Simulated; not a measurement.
# Cs2CoAgF6 (Fm-3m): converging the G0W0 gap, part 2 of 2

Wanted: a G0W0 gap for Cs2CoAgF6 (Fm-3m) that is converged in bands and cutoff, or an estimate of the limit.

G0W0 on PBE, plane waves, PAW; PAW set soft_1. Known limits of the many-body steps: not at the basis limit; no spin polarisation; d shell near the gap, gap tends to lie low; d states lean on the start; no spin-orbit coupling; coarse k mesh.

So far. Step 4 (981 empty bands, screening to 180 eV): Against the run with 4×4×4 mesh, 456 empty bands, screening to 108 eV, PAW set soft_1 files, the gap moves by −0.17 eV.

In doubt: one-shot GW on d or f shells is unsure (steps 2, 3, 4, 5, 6, 7), so the values of those runs are not to be relied on.

## (5) Changing the k mesh: 2×2×2 mesh, 456 empty bands, screening to 108 eV, PAW set soft_1 files

A second mesh at equal bands and cutoff isolates the sampling error. Bands and cutoff differ from the step before, so it is read against an earlier run that matches them.

input.yaml reads:

```yaml
crystal:
  lattice:
    - [0.0, 4.4729692616, 4.4729692616]
    - [4.4729692616, 0.0, 4.4729692616]
    - [4.4729692616, 4.4729692616, 0.0]
  atoms:
    - { symbol: Cs, position: [0.25, 0.25, 0.25] }
    - { symbol: Cs, position: [0.75, 0.75, 0.75] }
    - { symbol: Co, position: [0.0, 0.0, 0.0] }
    - { symbol: Ag, position: [0.5, 0.5, 0.5] }
    - { symbol: F, position: [0.212751416, 0.212751416, 0.787248584] }
    - { symbol: F, position: [0.212751416, 0.787248584, 0.787248584] }
    - { symbol: F, position: [0.787248584, 0.787248584, 0.212751416] }
    - { symbol: F, position: [0.212751416, 0.787248584, 0.212751416] }
    - { symbol: F, position: [0.787248584, 0.212751416, 0.787248584] }
    - { symbol: F, position: [0.787248584, 0.212751416, 0.212751416] }
kpoints:
  mp_grid: { grid: [2, 2, 2] }
hamiltonian:
  xc: pbe
  pseudopotentials: { kind: paw, paw: { folder: soft_1 } }
scf:
  occupations: { method: fixed }
gw:
  n_empty_bands: 456
  ecut_chi: 108
  qp_bands: [v3, c3]
  qp_kpoints: band_edges
  screening: { model: contour_deformation }
```

Command:

```console
dft run input.yaml --threads 2 --pin off --max-ram 92160MiB --backend cuda --events-out ev --progress --plain --runs-dir out --devices 1 --max-vram 13GiB
```

Numbers of over 12 decimals in the logs are rounded to 6 here.

The log of the run:

```text
GPUs: using 1 of 1 available (devices: 1).
[...]
GPU FFT provider: cuFFT
GPU libraries: cuBLAS 13.8.2, cuFFT 12.4.0, cuSOLVER 12.3.4
Crystal: 10 atoms, lattice volume = 178.985 Å³
Basis set: ecut = 420 eV, 3479 PW (Γ)
Bands: 58, of which v1, the nominal top of the filled ones, is band 48 counted from 1 (47 counted from 0)
Symmetry: 48 space group operations
[...]
k-points: 3 of 8
[...]
2    47      5.4855   -42.1477     8.6693   -32.9229  0.6386     4.9095     4.9300  root
     2    48      5.4855   -42.1477     8.6693   -32.9229  0.6386     4.9095     4.9300  root
     2    49      6.3504   -19.7110    -6.2085   -27.5837  0.6999     8.1274     8.0147  root ?
     2    50      7.2159   -24.7895    -6.2975   -32.7748  0.6546     9.0939     8.9037  root ?
     2    51      9.3640   -13.0444    -5.0039   -19.2627  0.6648    10.4619    10.5783  root ?
[key lines of the parts left out:]
SCF converged after 13 iterations
Free energy (F): -28912.966120 eV
Fermi energy:    5.509118 eV
```

It took 11 s on 1 × NVIDIA H100 80GB HBM3 (shared by 6 runs) with 2 threads of AMD EPYC 7R13 (Zen 3), shared host; peak memory 1.3 GiB.

This step gave:

```yaml
bands_summed: 504
rpa_eps_infinity_on_this_mesh_eigenvalues: 3.177, 3.177, 3.177
plane_waves_in_the_screening_matrix: 459
g0w0_gap_on_the_mesh: 3.083 eV
k_of_the_valence_top: 0, 0, 0
k_of_the_conduction_bottom: 0, -0.5, -0.5
starting_gap_on_the_mesh: 0.8413 eV
least_direct_g0w0_gap_on_the_computed_points: 3.085 eV
```

Against the run with 4×4×4 mesh, 456 empty bands, screening to 108 eV, PAW set soft_1 files, the gap moves by +0.02 eV.

## (6) Changing the frequency model: 4×4×4 mesh, 981 empty bands, screening to 180 eV, plasmon pole, PAW set soft_1 files

A plasmon pole stands in for the full frequency dependence of the screening; this run shows what that costs in accuracy. Bands and cutoff differ from the step before, so it is read against an earlier run that matches them.

input.yaml: that of step 5 with these lines changed.

```diff
@@ -17,3 +17,3 @@
 kpoints:
-  mp_grid: { grid: [2, 2, 2] }
+  mp_grid: { grid: [4, 4, 4] }
 hamiltonian:
@@ -24,6 +24,6 @@
 gw:
-  n_empty_bands: 456
-  ecut_chi: 108
+  n_empty_bands: 981
+  ecut_chi: 180.0
   qp_bands: [v3, c3]
   qp_kpoints: band_edges
-  screening: { model: contour_deformation }
+  screening: { model: godby_needs }
```

The log of the run:

```text
GPUs: using 1 of 1 available (devices: 1).
[...]
GPU FFT provider: cuFFT
GPU libraries: cuBLAS 13.8.2, cuFFT 12.4.0, cuSOLVER 12.3.4
Crystal: 10 atoms, lattice volume = 178.985 Å³
Basis set: ecut = 420 eV, 3479 PW (Γ)
Bands: 58, of which v1, the nominal top of the filled ones, is band 48 counted from 1 (47 counted from 0)
Symmetry: 48 space group operations
[...]
k-points: 8 of 64
[...]
1    47      5.5056   -41.9031     8.5772   -32.7706  0.7374     4.9490     4.9501  root
[...]
7    48      5.5000   -42.1402     8.6704   -32.9311  0.7361     4.9601     4.9614  root
     7    49      6.5716   -20.8143    -5.7861   -28.4162  0.7616     8.4021     8.3873  root
     7    50      7.0378   -24.0426    -6.1643   -32.2696  0.7448     9.1342     9.1006  root
     7    51      9.2701   -12.5867    -4.7503   -18.6522  0.8026    10.6024    10.5853  root
[key lines of the parts left out:]
SCF converged after 14 iterations
Free energy (F): -28912.999868 eV
Fermi energy:    5.523165 eV
```

The job ended after 1.7 min (1 × NVIDIA H100 80GB HBM3 (shared by 6 runs) with 2 threads; peak memory 7.5 GiB; 2.7 min of CPU time).

This step gave:

```yaml
bands_summed: 1029
plasmon_pole_fit_frequency: 27.19 eV
rpa_eps_infinity_on_this_mesh_eigenvalues: 3.044, 3.044, 3.044
plane_waves_in_the_screening_matrix: 941
g0w0_gap_on_the_mesh: 3.201 eV
k_of_the_valence_top: 0, -0.5, -0.5
k_of_the_conduction_bottom: 0, -0.5, -0.5
starting_gap_on_the_mesh: 0.8376 eV
least_direct_g0w0_gap_on_the_computed_points: 3.201 eV
```

Against the run with 4×4×4 mesh, 981 empty bands, screening to 180 eV, PAW set soft_1 files, the gap moves by +0.31 eV.

## (7) Changing the files and raising the bands: 4×4×4 mesh, 1454 empty bands, screening to 234 eV, hard PAW files

Other atomic data (hard PAW) test the pseudisation: the cutoff goes from 420 to 1050 eV, with the same valence electrons. Bands and screening cutoff change too, so the step is no clean test of the files.

This step: G0W0 on PBE, plane waves, PAW.

input.yaml: that of step 6 with these lines changed.

```diff
@@ -20,3 +20,3 @@
   xc: pbe
-  pseudopotentials: { kind: paw, paw: { folder: soft_1 } }
+  pseudopotentials: { kind: paw, source: dft }
 scf:
@@ -24,6 +24,6 @@
 gw:
-  n_empty_bands: 981
-  ecut_chi: 180.0
+  n_empty_bands: 1454
+  ecut_chi: 234.0
   qp_bands: [v3, c3]
   qp_kpoints: band_edges
-  screening: { model: godby_needs }
+  screening: { model: contour_deformation }
```

The log of the run:

```text
GPUs: using 1 of 1 available (devices: 1).
[...]
GPU FFT provider: cuFFT
GPU libraries: cuBLAS 13.8.2, cuFFT 12.4.0, cuSOLVER 12.3.4
Crystal: 10 atoms, lattice volume = 178.985 Å³
Basis set: ecut = 1050 eV, 13803 PW (Γ)
Bands: 58, of which v1, the nominal top of the filled ones, is band 48 counted from 1 (47 counted from 0)
Symmetry: 48 space group operations
[...]
k-points: 8 of 64
[...]
7    47      5.6429   -41.9930     8.4490   -32.7927  0.6200     4.8389     4.8916  root
     7    48      5.6822   -42.1373     8.4528   -32.9202  0.6221     4.8684     4.9179  root
     7    49      6.7566   -20.8106    -6.3583   -28.4004  0.6819     8.0390     7.9882  root
     7    50      7.2223   -24.0446    -6.9212   -32.2547  0.6479     8.5949     8.5111  root
     7    51      9.4535   -12.5698    -5.3603   -18.6248  0.6495    10.2190    10.1481  root ?
[key lines of the parts left out:]
SCF converged after 12 iterations
Free energy (F): -28978.305589 eV
Fermi energy:    5.705368 eV
```

Wall time 2.7 min (1 × NVIDIA H100 80GB HBM3 (shared by 6 runs) with 2 threads); peak memory 8.9 GiB.

Numbers from this step:

```
bands summed                                 : 1502
RPA ε∞ on this mesh (eigenvalues)            : 3.034, 3.034, 3.034
plane waves in the screening matrix          : 1459
G0W0 gap on the mesh                         : 2.886 eV
k of the valence top                         : 0, -0.5, -0.5
k of the conduction bottom                   : 0, -0.5, -0.5
starting gap on the mesh                     : 0.8409 eV
least direct G0W0 gap on the computed points : 2.886 eV
```

Against the run with 4×4×4 mesh, 981 empty bands, screening to 180 eV, PAW set soft_1 files, the gap moves by −0.008 eV.

## (8) The runs together

Times are wall times on 1 × NVIDIA H100 80GB HBM3 (shared by 6 runs) with 2 threads of AMD EPYC 7R13 (Zen 3), shared host, good to a factor of about two.

| mesh | files | frequency | bands summed | cutoff (eV) | start (eV) | G0W0 (eV) | time | host memory (GiB) |
| --- | --- | --- | --- | --- | --- | --- | --- | --- |
| 4×4×4 | PAW set soft_1 | contour deformation | 209 | 54 | 0.838 | 3.783 | 20 s | 1.3 |
| 4×4×4 | PAW set soft_1 | contour deformation | 504 | 108 | 0.838 | 3.061 | 36 s | 1.9 |
| 4×4×4 | PAW set soft_1 | contour deformation | 1029 | 180 | 0.838 | 2.894 | 60 s | 3.6 |
| 2×2×2 | PAW set soft_1 | contour deformation | 504 | 108 | 0.841 | 3.083 | 11 s | 1.3 |
| 4×4×4 | PAW set soft_1 | plasmon pole | 1029 | 180 | 0.838 | 3.201 | 1.7 min | 7.5 |
| 4×4×4 | hard PAW | contour deformation | 1502 | 234 | 0.841 | 2.886 | 2.7 min | 8.9 |

How the two edges are built up, in eV (the quasiparticle level is the starting level plus Σx plus Σc less Vxc):

| run | edge | start | Σx | Σc | Vxc | Z | QP |
| --- | --- | --- | --- | --- | --- | --- | --- |
| 209 bands | valence top | 5.52 | -41.85 | 8.20 | -32.75 | 0.66 | 4.63 |
| 209 bands | conduction bottom | 6.36 | -19.79 | -5.72 | -27.56 | 0.71 | 8.41 |
| 504 bands | valence top | 5.52 | -41.85 | 8.53 | -32.75 | 0.64 | 4.95 |
| 504 bands | conduction bottom | 6.36 | -19.79 | -6.12 | -27.56 | 0.70 | 8.01 |
| 1029 bands | valence top | 5.50 | -42.14 | 8.65 | -32.93 | 0.63 | 4.94 |
| 1029 bands | conduction bottom | 6.36 | -19.79 | -6.30 | -27.56 | 0.69 | 7.83 |

 Where G0W0 reorders the edges (1029 bands), the two states listed lie further apart at the start than the starting gap.

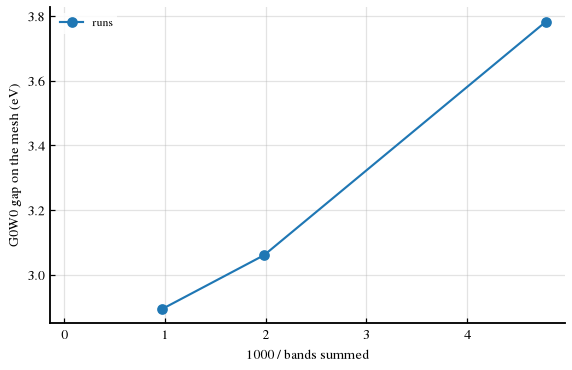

The gap against one over the number of bands.

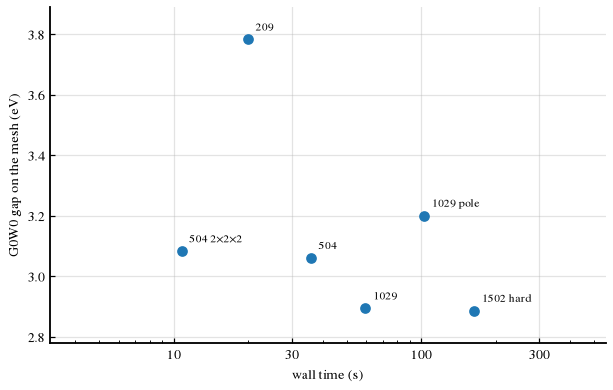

Result against wall time.

## (9) Outcome

- 209 bands, 54 eV: 3.783 eV
- 504 bands, 108 eV: 3.061 eV
- 1029 bands, 180 eV: 2.894 eV
- mesh and start: 4×4×4, PBE

From 209 to 1029 bands the gap moves by −0.89 eV while the time grows 3.0-fold. The states at the edges change along the series or lie close to crossing, so no limit is drawn from it. On the 2×2×2 mesh in place of 4×4×4 the gap differs by +0.02 eV, of which +0.004 eV is already in the start. The plasmon-pole model gives +0.31 eV against contour deformation, 15 % of the correction, and saved no time in this program. With hard PAW files and 1502 bands the gap is 2.89 eV. The runs have no spin polarisation. For a closed low-spin shell that is the natural state; where a d or f shell is open it is a constraint, and the gap is then not the crystal's own. A d shell, filled or nearly so, lies near the gap. One-shot GW converges very slowly in bands there, not always from below, and on a semilocal start the gap tends to come out low; starts rich in exact exchange can overshoot instead. With d states at the gap, one-shot GW leans hard on its start. The many-body steps are scalar-relativistic: spin-orbit coupling is not in them.

[Paths, hosts, dates, memory and timing lines, banners, echoed tables and standing remarks are left out of the program output.]

[Logs are printed without paths, hosts, clocks, repeated set-up lines and the standing remarks that a program may print on its own settings, such as how far it seeks lower states.]

[Runs of the session that timed out or met a known fault of the program may be left out.]

[Cells called generated may have been cut or substituted from an entry of the Crystallography Open Database or the Materials Project.]

[Hosts, paths, dates, database ids (printed as entryN), source tags and the programs' standing remarks are cut or masked in the printed files.]
